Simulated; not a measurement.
**ClF₂H₃Si₂: one molecule under many settings**

Aim: run ClF₂H₃Si₂ under a spread of inputs, and see what each costs and gives.

Program: an electronic-structure code, Gaussian basis. Level of theory: the settings change from run to run. These are calculated values, not measurements.

### Step 1. The relaxed structure

The structure was relaxed beforehand with PBE0-D4 in a triple-zeta def2 set.

SMILES `F[Si](F)([SiH3])Cl`, 8 atoms, charge 0, spin multiplicity 1.

Atoms are counted from 1 here; the program's logs count them from 0.

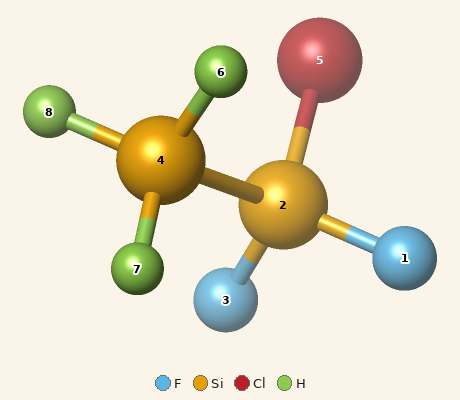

The structure; fluorine blue, silicon amber, chlorine red, hydrogen green; atoms are numbered from 1 in the order of the file.

Coordinates:

```
F     1.6444   -0.5984    1.4326
Si    1.0885   -0.2520   -0.0108
F     1.4320   -1.4952   -0.9322
Si   -1.2032    0.1672    0.0360
Cl    2.1386    1.3433   -0.7102
H    -1.4448    1.3330    0.9218
H    -1.9151   -1.0283    0.5531
H    -1.6484    0.4734   -1.3461
```

### Step 2. wB97/cc-pVTZ

in.yaml reads:

```yaml
crystal:
  periodic: [false, false, false]
  atoms:
    - {symbol: F, position_ang: [1.644445, -0.598374, 1.432560]}
    - {symbol: Si, position_ang: [1.088520, -0.252015, -0.010833]}
    - {symbol: F, position_ang: [1.432039, -1.495196, -0.932189]}
    - {symbol: Si, position_ang: [-1.203194, 0.167240, 0.036001]}
    - {symbol: Cl, position_ang: [2.138633, 1.343271, -0.710164]}
    - {symbol: H, position_ang: [-1.444837, 1.333042, 0.921835]}
    - {symbol: H, position_ang: [-1.915056, -1.028319, 0.553100]}
    - {symbol: H, position_ang: [-1.648450, 0.473352, -1.346109]}
basis:
  gaussian: {orbitals: cc-pVTZ}
hamiltonian: {xc: {name: wB97}}
output: {forces: true}
```

The run is started by

```sh
dft run in.yaml --threads 4 --pin off --events-out ev --progress --plain --max-ram 10444MiB
```

Log, shortened:

```text
Functional definition: wB97
  name "wB97"
  cite "Chai & Head-Gordon, J. Chem. Phys. 128, 084106 (2008) doi:10.1063/1.2834918"
  cite "Becke, J. Chem. Phys. 107, 8554 (1997) doi:10.1063/1.475007"
[...]
  # The coefficients of nought are those of the uniform gas.
[...]
      + integral(e_c_pw_opposite_spin*poly(b97_u_opposite, 1, cos1, cos2, cos3, cos4))
1295 factors; their error is unknown
384 factors; integrals over basis functions are off by at most 3.2e-5 eV
[...]
mean field -33767.45637132 eV, -1240.9311332422 hartree, gradient 1.5e-5 eV, S^2 0.000000; 0 other end points of the search recorded, 0 dependent functions left out
[...]
reference -33767.45636071 eV, -1240.9311328520 hartree; 33, 33 occupied and 171, 171 virtual orbitals, 1295 factors
Total energy: -33767.45636071 eV, -1240.9311328520 hartree
Atom 0 at     1.644445    -0.598374     1.432560 Å, force     0.213585    -0.103720     0.544206 eV/Å
Atom 1 at     1.088520    -0.252015    -0.010833 Å, force    -0.394338     0.488553    -0.149875 eV/Å
Atom 2 at     1.432039    -1.495196    -0.932189 Å, force     0.131864    -0.448794    -0.365698 eV/Å
Atom 3 at    -1.203194     0.167240     0.036001 Å, force    -0.040068     0.013781    -0.001617 eV/Å
Atom 4 at     2.138633     1.343271    -0.710164 Å, force     0.044502     0.055642    -0.025089 eV/Å
Atom 5 at    -1.444837     1.333042     0.921835 Å, force     0.007867    -0.024065    -0.017851 eV/Å
Atom 6 at    -1.915056    -1.028319     0.553100 Å, force     0.024634     0.025385    -0.011824 eV/Å
Atom 7 at    -1.648450     0.473352    -1.346109 Å, force     0.011954    -0.006782     0.027748 eV/Å
Dipole moment:    -0.388257     0.090049     0.000724 e Å
```

Run time: 6.5 s. Hardware: 4 threads of Arm Neoverse V1, shared host; peak memory 0.41 GiB.

Largest force 0.645 eV/Å, dipole 1.91 D.

### Step 3. B3LYP5/6-31G

Options: a grid of angular degree 47, high accuracy.

in.yaml: that of step 2 with these lines changed.

```diff
@@ -12,4 +12,5 @@
 basis:
-  gaussian: {orbitals: cc-pVTZ}
-hamiltonian: {xc: {name: wB97}}
+  gaussian: {orbitals: 6-31G, final_grid: {core_spheres: 20, valence_spheres: 16, degree: 47}}
+hamiltonian: {xc: {name: B3LYP5}}
+accuracy: high
 output: {forces: true}
```

The command is unchanged.

Log, shortened:

```text
Functional definition: B3LYP5
  name "B3LYP5"
  cite "Stephens, Devlin, Chabalowski & Frisch, J. Phys. Chem. 98, 11623 (1994) doi:10.1021/j100096a001"
  cite "Becke, Phys. Rev. A 38, 3098 (1988) doi:10.1103/PhysRevA.38.3098"
  cite "Lee, Yang & Parr, Phys. Rev. B 37, 785 (1988) doi:10.1103/PhysRevB.37.785"
  cite "Vosko, Wilk & Nusair, Can. J. Phys. 58, 1200 (1980) doi:10.1139/p80-159"
[...]
1448 factors; integrals over basis functions are off by at most 1.8e-8 eV
[...]
mean field -33753.53383849 eV, -1240.4194895977 hartree, gradient 5.9e-8 eV, S^2 0.000000; 0 other end points of the search recorded, 0 dependent functions left out
[...]
reference -33753.53388204 eV, -1240.4194911979 hartree; 33, 33 occupied and 30, 30 virtual orbitals, 1448 factors
Total energy: -33753.53388204 eV, -1240.4194911979 hartree
Atom 0 at     1.644445    -0.598374     1.432560 Å, force     1.429492    -0.902317     3.592568 eV/Å
Atom 1 at     1.088520    -0.252015    -0.010833 Å, force    -3.465777     1.953364    -0.429515 eV/Å
Atom 2 at     1.432039    -1.495196    -0.932189 Å, force     0.902563    -3.127138    -2.273883 eV/Å
Atom 3 at    -1.203194     0.167240     0.036001 Å, force    -0.108842    -0.016987     0.016226 eV/Å
Atom 4 at     2.138633     1.343271    -0.710164 Å, force     1.420832     2.054124    -0.906629 eV/Å
Atom 5 at    -1.444837     1.333042     0.921835 Å, force    -0.023458     0.184947     0.139828 eV/Å
Atom 6 at    -1.915056    -1.028319     0.553100 Å, force    -0.098939    -0.194126     0.082478 eV/Å
Atom 7 at    -1.648450     0.473352    -1.346109 Å, force    -0.055870     0.048135    -0.221074 eV/Å
Dipole moment:    -0.624905     0.115133     0.012468 e Å
```

Wall time 2.7 s (4 threads of Arm Neoverse V1, shared host).

Largest force 4.001 eV/Å, dipole 3.05 D.

### Step 4. r2SCAN0/def2-TZVPP

This run has D3(BJ) dispersion, the search for lower states set to off.

in.yaml: that of step 3 with these lines changed.

```diff
@@ -12,5 +12,5 @@
 basis:
-  gaussian: {orbitals: 6-31G, final_grid: {core_spheres: 20, valence_spheres: 16, degree: 47}}
-hamiltonian: {xc: {name: B3LYP5}}
-accuracy: high
+  gaussian: {orbitals: def2-TZVPP}
+hamiltonian: {xc: {name: r2SCAN0}, dispersion: d3bj}
+scf: {lower_state_search: off}
 output: {forces: true}
```

Same command.

Log, shortened:

```text
Warning: the engine holds no damping parameters fitted to this dispersion correction and functional, so the run takes those fitted to r2scan0 beside the three-body term, which d3bj leaves out (hamiltonian.dispersion, under Limitations)
Functional definition: r2SCAN0
  name "r2SCAN0"
  cite "Bursch, Neugebauer, Ehlert & Grimme, J. Chem. Phys. 156, 134105 (2022) doi:10.1063/5.0086040"
  cite "Furness, Kaplan, Ning, Perdew & Sun, J. Phys. Chem. Lett. 11, 8208 (2020) doi:10.1021/acs.jpclett.0c02405"
  cite "Furness, Kaplan, Ning, Perdew & Sun, J. Phys. Chem. Lett. 11, 9248 (2020) doi:10.1021/acs.jpclett.0c03077"
  parent r2scan
[...]
1396 factors; their error is unknown
[...]
mean field -33763.55972050 eV, -1240.7879339655 hartree, gradient 2.2e-6 eV, S^2 0.000000; 0 other end points of the search recorded, 0 dependent functions left out
[...]
reference -33763.55972999 eV, -1240.7879343143 hartree; 33, 33 occupied and 197, 197 virtual orbitals, 1396 factors
Total energy: -33763.62602362 eV, -1240.7903705602 hartree
Atom 0 at     1.644445    -0.598374     1.432560 Å, force    -0.125193     0.076344    -0.350170 eV/Å
Atom 1 at     1.088520    -0.252015    -0.010833 Å, force     0.182446    -0.235041     0.072738 eV/Å
Atom 2 at     1.432039    -1.495196    -0.932189 Å, force    -0.073336     0.295264     0.227069 eV/Å
Atom 3 at    -1.203194     0.167240     0.036001 Å, force    -0.038425     0.007586     0.000582 eV/Å
Atom 4 at     2.138633     1.343271    -0.710164 Å, force    -0.068257    -0.118747     0.051177 eV/Å
Atom 5 at    -1.444837     1.333042     0.921835 Å, force     0.020893    -0.103611    -0.078915 eV/Å
Atom 6 at    -1.915056    -1.028319     0.553100 Å, force     0.062853     0.105263    -0.045534 eV/Å
Atom 7 at    -1.648450     0.473352    -1.346109 Å, force     0.039018    -0.027057     0.123054 eV/Å
Dipole moment:    -0.384726     0.117976    -0.010185 e Å
Checks for a lower state left out: stability, starts, cluster_reference, orbital_swaps, neighbouring_geometries, increment
```

It took 4.8 s on 4 threads of Arm Neoverse V1, shared host; peak memory 0.64 GiB.

Largest force 0.380 eV/Å, dipole 1.93 D.

### Step 5. revPBE/x2c-TZVPPall

Options: high accuracy.

in.yaml: that of step 4 with these lines changed.

```diff
@@ -12,5 +12,5 @@
 basis:
-  gaussian: {orbitals: def2-TZVPP}
-hamiltonian: {xc: {name: r2SCAN0}, dispersion: d3bj}
-scf: {lower_state_search: off}
+  gaussian: {orbitals: x2c-TZVPPall}
+hamiltonian: {xc: {name: revPBE}}
+accuracy: high
 output: {forces: true}
```

Launched as before.

Log, shortened:

```text
Functional definition: revPBE
  name "revPBE"
  cite "Zhang & Yang, Phys. Rev. Lett. 80, 890 (1998) doi:10.1103/PhysRevLett.80.890"
  cite "Perdew, Burke & Ernzerhof, Phys. Rev. Lett. 77, 3865 (1996) doi:10.1103/PhysRevLett.77.3865"
[...]
3808 factors; integrals over basis functions are off by at most 2.0e-8 eV
[...]
mean field -33838.05936546 eV, -1243.5257454203 hartree, gradient 9.9e-9 eV, S^2 0.000000; 0 other end points of the search recorded, 0 dependent functions left out
[...]
reference -33838.05937037 eV, -1243.5257456007 hartree; 33, 33 occupied and 197, 197 virtual orbitals, 3808 factors
Total energy: -33838.05937037 eV, -1243.5257456007 hartree
Relativity: scalar
Atom 0 at     1.644445    -0.598374     1.432560 Å, force     0.296050    -0.193961     0.873394 eV/Å
Atom 1 at     1.088520    -0.252015    -0.010833 Å, force    -0.467669     0.458386    -0.131845 eV/Å
Atom 2 at     1.432039    -1.495196    -0.932189 Å, force     0.167172    -0.738137    -0.561510 eV/Å
Atom 3 at    -1.203194     0.167240     0.036001 Å, force    -0.021540     0.001337     0.001436 eV/Å
Atom 4 at     2.138633     1.343271    -0.710164 Å, force     0.269589     0.433674    -0.188673 eV/Å
Atom 5 at    -1.444837     1.333042     0.921835 Å, force    -0.054694     0.141979     0.107447 eV/Å
Atom 6 at    -1.915056    -1.028319     0.553100 Å, force    -0.109829    -0.142330     0.063823 eV/Å
Atom 7 at    -1.648450     0.473352    -1.346109 Å, force    -0.079079     0.039051    -0.164071 eV/Å
Dipole moment:    -0.340202     0.106935    -0.009997 e Å
```

It took 12 s on 4 threads of Arm Neoverse V1, shared host; peak memory 1.2 GiB.

Largest force 0.942 eV/Å, dipole 1.71 D.

### Step 6. wB97M-V/def2-TZVP

Set apart from the defaults: coordinates scaled by 1.12.

in.yaml reads:

```yaml
crystal:
  periodic: [false, false, false]
  atoms:
    - {symbol: F, position_ang: [1.841778, -0.670179, 1.604467]}
    - {symbol: Si, position_ang: [1.219143, -0.282257, -0.012133]}
    - {symbol: F, position_ang: [1.603884, -1.674620, -1.044052]}
    - {symbol: Si, position_ang: [-1.347577, 0.187309, 0.040321]}
    - {symbol: Cl, position_ang: [2.395269, 1.504463, -0.795384]}
    - {symbol: H, position_ang: [-1.618217, 1.493007, 1.032455]}
    - {symbol: H, position_ang: [-2.144863, -1.151718, 0.619472]}
    - {symbol: H, position_ang: [-1.846264, 0.530154, -1.507642]}
basis:
  gaussian: {orbitals: def2-TZVP}
hamiltonian: {xc: {name: wB97M-V}}
output: {forces: true}
```

Same command.

Log, shortened:

```text
Functional definition: wB97M-V
  name "wB97M-V"
  cite "Mardirossian & Head-Gordon, J. Chem. Phys. 144, 214110 (2016) doi:10.1063/1.4952647"
  cite "Becke, J. Chem. Phys. 107, 8554 (1997) doi:10.1063/1.475007"
  cite "Vydrov & Van Voorhis, J. Chem. Phys. 133, 244103 (2010) doi:10.1063/1.3521275"
  # Of w^i u^j: cxij and so on, Table III.
[...]
  gx(w, u) = 1 - cx + cx01*u + cx10*w
  gss(w, u) = css00 + css04*u^4 + css10*w + css20*w^2 + css43*w^4*u^3
  gos(w, u) = cos00 + cos10*w + (cos20 + cos21*u)*w^2 + (cos60 + cos61*u)*w^6
[...]
      + integral(e_c_pw_mod_opposite_spin*gos(b97_w_opposite, b97_u_opposite)) + vv10(b, c)
1211 factors; their error is unknown
262 factors; integrals over basis functions are off by at most 3.1e-5 eV
[...]
mean field -33763.34444945 eV, -1240.7800229003 hartree, gradient 1.4e-5 eV, S^2 0.000000; 0 other end points of the search recorded, 0 dependent functions left out
[...]
reference -33763.34450152 eV, -1240.7800248138 hartree; 33, 33 occupied and 158, 158 virtual orbitals, 1211 factors
Total energy: -33763.34450152 eV, -1240.7800248138 hartree
Atom 0 at     1.841778    -0.670179     1.604467 Å, force    -1.406100     0.918723    -3.876259 eV/Å
Atom 1 at     1.219143    -0.282257    -0.012133 Å, force     1.753727    -1.488154     0.406828 eV/Å
Atom 2 at     1.603884    -1.674620    -1.044052 Å, force    -0.836220     3.324877     2.468303 eV/Å
Atom 3 at    -1.347577     0.187309     0.040321 Å, force    -0.612080     0.152349    -0.002808 eV/Å
Atom 4 at     2.395269     1.504463    -0.795384 Å, force    -1.494346    -2.394119     1.042194 eV/Å
Atom 5 at    -1.618217     1.493007     1.032455 Å, force     0.498042    -1.917026    -1.442324 eV/Å
Atom 6 at    -2.144863    -1.151718     0.619472 Å, force     1.267763     1.922098    -0.842402 eV/Å
Atom 7 at    -1.846264     0.530154    -1.507642 Å, force     0.829215    -0.518747     2.246466 eV/Å
Dipole moment:    -0.745544     0.173882     0.001022 e Å
```

It took 8.5 s on 4 threads of Arm Neoverse V1, shared host; peak memory 0.64 GiB.

Largest force 4.225 eV/Å, dipole 3.68 D.

### Step 7. r2SCANh/pcseg-2

This run has multiplicity 3, restricted open-shell orbitals, atoms shaken by 0.08 Å, a point charge of 0.50 e beside it, high accuracy.

in.yaml reads:

```yaml
crystal:
  periodic: [false, false, false]
  atoms:
    - {symbol: F, position_ang: [1.590753, -0.485166, 1.455589]}
    - {symbol: Si, position_ang: [1.187598, -0.247105, -0.025193]}
    - {symbol: F, position_ang: [1.361506, -1.484916, -0.950060]}
    - {symbol: Si, position_ang: [-1.098046, 0.082302, 0.092483]}
    - {symbol: Cl, position_ang: [2.179305, 1.311002, -0.669816]}
    - {symbol: H, position_ang: [-1.317457, 1.190531, 0.883080]}
    - {symbol: H, position_ang: [-1.882750, -0.929184, 0.557663]}
    - {symbol: H, position_ang: [-1.546490, 0.530288, -1.419903]}
basis:
  gaussian: {orbitals: pcseg-2, point_charges: [{charge: 0.50, position_ang: [6.414, -0.282, 0.457]}]}
magnetization: {spin_polarized: false, initial_magnetization: 2}
hamiltonian: {xc: {name: r2SCANh}}
accuracy: high
```

Same command.

Log, shortened:

```text
Functional definition: r2SCANh
  name "r2SCANh"
  cite "Bursch, Neugebauer, Ehlert & Grimme, J. Chem. Phys. 156, 134105 (2022) doi:10.1063/5.0086040"
  cite "Furness, Kaplan, Ning, Perdew & Sun, J. Phys. Chem. Lett. 11, 8208 (2020) doi:10.1021/acs.jpclett.0c02405"
  cite "Furness, Kaplan, Ning, Perdew & Sun, J. Phys. Chem. Lett. 11, 9248 (2020) doi:10.1021/acs.jpclett.0c03077"
  parent r2scan
[...]
3606 factors; integrals over basis functions are off by at most 1.4e-8 eV
[...]
mean field -33757.58276583 eV, -1240.5682849329 hartree, gradient 8.0e-8 eV, S^2 2.000000; 6 other end points of the search recorded, 0 dependent functions left out
reference -33757.58277041 eV, -1240.5682851012 hartree; 34, 32 occupied and 170, 172 virtual orbitals, 3606 factors
Total energy: -33757.58277041 eV, -1240.5682851012 hartree
```

It took 62 s on 4 threads of Arm Neoverse V1, shared host; peak memory 1.6 GiB.

### Step 8. r2SCAN0/def2-SVP

This run has charge +1, multiplicity 2, density fitting with cc-pVTZ-jkfit, D4 dispersion, high accuracy, the search for lower states set to full.

in.yaml reads:

```yaml
crystal:
  periodic: [false, false, false]
  atoms:
    - {symbol: F, position_ang: [1.644445, -0.598374, 1.432560]}
    - {symbol: Si, position_ang: [1.088520, -0.252015, -0.010833]}
    - {symbol: F, position_ang: [1.432039, -1.495196, -0.932189]}
    - {symbol: Si, position_ang: [-1.203194, 0.167240, 0.036001]}
    - {symbol: Cl, position_ang: [2.138633, 1.343271, -0.710164]}
    - {symbol: H, position_ang: [-1.444837, 1.333042, 0.921835]}
    - {symbol: H, position_ang: [-1.915056, -1.028319, 0.553100]}
    - {symbol: H, position_ang: [-1.648450, 0.473352, -1.346109]}
basis:
  gaussian: {orbitals: def2-SVP, fitting: {mean_field: cc-pVTZ-jkfit}}
total_charge: 1
magnetization: {spin_polarized: true, initial_magnetization: 1}
hamiltonian: {xc: {name: r2SCAN0}, dispersion: d4}
accuracy: high
scf: {lower_state_search: full}
```

The command is unchanged.

Log, shortened:

```text
Functional definition: r2SCAN0
  name "r2SCAN0"
  cite "Bursch, Neugebauer, Ehlert & Grimme, J. Chem. Phys. 156, 134105 (2022) doi:10.1063/5.0086040"
  cite "Furness, Kaplan, Ning, Perdew & Sun, J. Phys. Chem. Lett. 11, 8208 (2020) doi:10.1021/acs.jpclett.0c02405"
  cite "Furness, Kaplan, Ning, Perdew & Sun, J. Phys. Chem. Lett. 11, 9248 (2020) doi:10.1021/acs.jpclett.0c03077"
  parent r2scan
[...]
611 factors; integrals over basis functions are off by at most 8.8e-2 eV
[...]
mean field -33735.13740867 eV, -1239.7434332710 hartree, gradient 2.6e-8 eV, S^2 0.757862; 8 other end points of the search recorded, 0 dependent functions left out
reference -33735.13741007 eV, -1239.7434333226 hartree; 33, 32 occupied and 64, 65 virtual orbitals, 611 factors
Total energy: -33735.19133114 eV, -1239.7454148856 hartree
```

It took 22 s on 4 threads of Arm Neoverse V1, shared host; peak memory 0.5 GiB.

⟨S²⟩ 0.758.

### Step 9. PBEsol/6-31G*

Options: charge +1, multiplicity 2, a grid of angular degree 47, D4 dispersion.

in.yaml: that of step 8 with these lines changed.

```diff
@@ -12,7 +12,5 @@
 basis:
-  gaussian: {orbitals: def2-SVP, fitting: {mean_field: cc-pVTZ-jkfit}}
+  gaussian: {orbitals: "6-31G*", final_grid: {core_spheres: 20, valence_spheres: 16, degree: 47}}
 total_charge: 1
 magnetization: {spin_polarized: true, initial_magnetization: 1}
-hamiltonian: {xc: {name: r2SCAN0}, dispersion: d4}
-accuracy: high
-scf: {lower_state_search: full}
+hamiltonian: {xc: {name: PBEsol}, dispersion: d4}
```

Launched as before.

Log:

```text
Functional definition: PBEsol
  name "PBEsol"
  cite "Perdew et al., Phys. Rev. Lett. 100, 136406 (2008) doi:10.1103/PhysRevLett.100.136406"
  cite "Perdew, Burke & Ernzerhof, Phys. Rev. Lett. 77, 3865 (1996) doi:10.1103/PhysRevLett.77.3865"
  parent pbesol
  exchange = pbesol_x
  correlation = pbesol_c
1023 factors; their error is unknown
mean field evaluation 1: about -33662.2115 eV, gradient 5.1e1 eV
mean field evaluation 2: about -33591.8328 eV, gradient 1.5e2 eV
mean field evaluation 4: about -33666.7243 eV, gradient 2.1e1 eV
mean field evaluation 8: about -33670.6664 eV, gradient 1.1e-1 eV
mean field evaluation 16: about -33670.5803 eV, gradient 7.6e-4 eV
mean field evaluation 32: about -33670.5479 eV, gradient 1.6e0 eV
mean field -33670.58029959 eV, -1237.3710032710 hartree, gradient 6.1e-6 eV, S^2 0.751313; 6 other end points of the search recorded, 0 dependent functions left out
reference -33670.58033945 eV, -1237.3710047357 hartree; 33, 32 occupied and 60, 61 virtual orbitals, 1023 factors
Total energy: -33670.64490271 eV, -1237.3733773917 hartree
```

Run time: 4.1 s. Hardware: 4 threads of Arm Neoverse V1, shared host.

⟨S²⟩ 0.751.

### Step 10. r2SCAN50/ANO-RCC-VTZP

Set apart from the defaults: charge -1, multiplicity 2, finite nuclei, high accuracy.

in.yaml: that of step 9 with these lines changed.

```diff
@@ -12,5 +12,6 @@
 basis:
-  gaussian: {orbitals: "6-31G*", final_grid: {core_spheres: 20, valence_spheres: 16, degree: 47}}
-total_charge: 1
+  gaussian: {orbitals: ANO-RCC-VTZP, nuclear_model: gaussian}
+total_charge: -1
 magnetization: {spin_polarized: true, initial_magnetization: 1}
-hamiltonian: {xc: {name: PBEsol}, dispersion: d4}
+hamiltonian: {xc: {name: r2SCAN50}}
+accuracy: high
```

Same command.

Log, shortened:

```text
Functional definition: r2SCAN50
  name "r2SCAN50"
  cite "Bursch, Neugebauer, Ehlert & Grimme, J. Chem. Phys. 156, 134105 (2022) doi:10.1063/5.0086040"
  cite "Furness, Kaplan, Ning, Perdew & Sun, J. Phys. Chem. Lett. 11, 8208 (2020) doi:10.1021/acs.jpclett.0c02405"
  cite "Furness, Kaplan, Ning, Perdew & Sun, J. Phys. Chem. Lett. 11, 9248 (2020) doi:10.1021/acs.jpclett.0c03077"
  parent r2scan
[...]
3746 factors; integrals over basis functions are off by at most 3.6e-9 eV
[...]
mean field -33838.65410737 eV, -1243.5476017823 hartree, gradient 8.5e-8 eV, S^2 0.750376; 6 other end points of the search recorded, 0 dependent functions left out
reference -33838.65411767 eV, -1243.5476021608 hartree; 34, 33 occupied and 170, 171 virtual orbitals, 3746 factors
Total energy: -33838.65411767 eV, -1243.5476021608 hartree
Relativity: scalar
```

Run time: 2.8 min. Hardware: 4 threads of Arm Neoverse V1, shared host; peak memory 2 GiB.

⟨S²⟩ 0.750.

### Step 11. The runs in one table

```csv
level,charge,multiplicity,geometry,functions,energy (eV),time
wB97/cc-pVTZ,0,1,relaxed,204,-33767.456,6.5 s
B3LYP5/6-31G,0,1,relaxed,63,-33753.534,2.7 s
r2SCAN0/def2-TZVPP,0,1,relaxed,230,-33763.626,4.8 s
revPBE/x2c-TZVPPall,0,1,relaxed,230,-33838.059,12 s
wB97M-V/def2-TZVP,0,1,scaled,191,-33763.345,8.5 s
r2SCANh/pcseg-2,0,3,"shaken, point charge",204,-33757.583,62 s
r2SCAN0/def2-SVP,1,2,relaxed,97,-33735.191,22 s
PBEsol/6-31G*,1,2,relaxed,93,-33670.645,4.1 s
r2SCAN50/ANO-RCC-VTZP,-1,2,relaxed,204,-33838.654,2.8 min
```

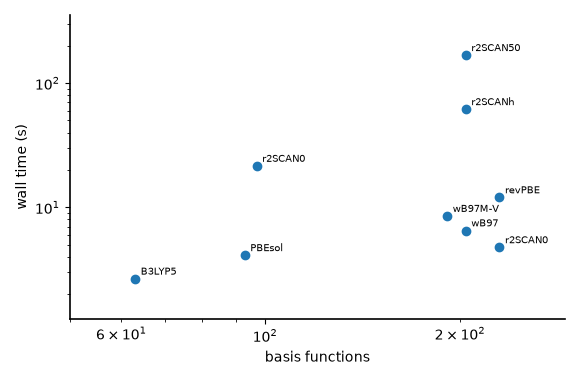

Wall time against the number of basis functions (shared host).

### Step 12. Summary of results

| quantity | value |
| --- | --- |
| runs | 9 |
| quickest | B3LYP5/6-31G, 2.7 s |
| slowest | r2SCAN50/ANO-RCC-VTZP, 2.8 min |
| spread of total energies, same state and geometry | 84.5 eV |
| dipole, same state and geometry | 1.71 to 3.05 D |

Run time spans a factor of 63, from B3LYP5/6-31G to r2SCAN50/ANO-RCC-VTZP. The jobs differ in tasks and options as well as level. Total energies at one charge and spin differ by 85 eV between levels, so only differences within one level mean anything. Some of these runs are scalar-relativistic and others not, which shifts the totals of all-electron atoms past neon by eV; core potentials, where a basis has them, take the core out of the total altogether. At the PBE0-D4/def2-TZVP geometry and in the same state, runs without warnings or point charges leave forces up to 4.00 eV/Å (B3LYP5/6-31G), against 4.2 eV/Å where the atoms were moved. At that geometry and state the dipole changes by 78 % between the lowest and highest value.
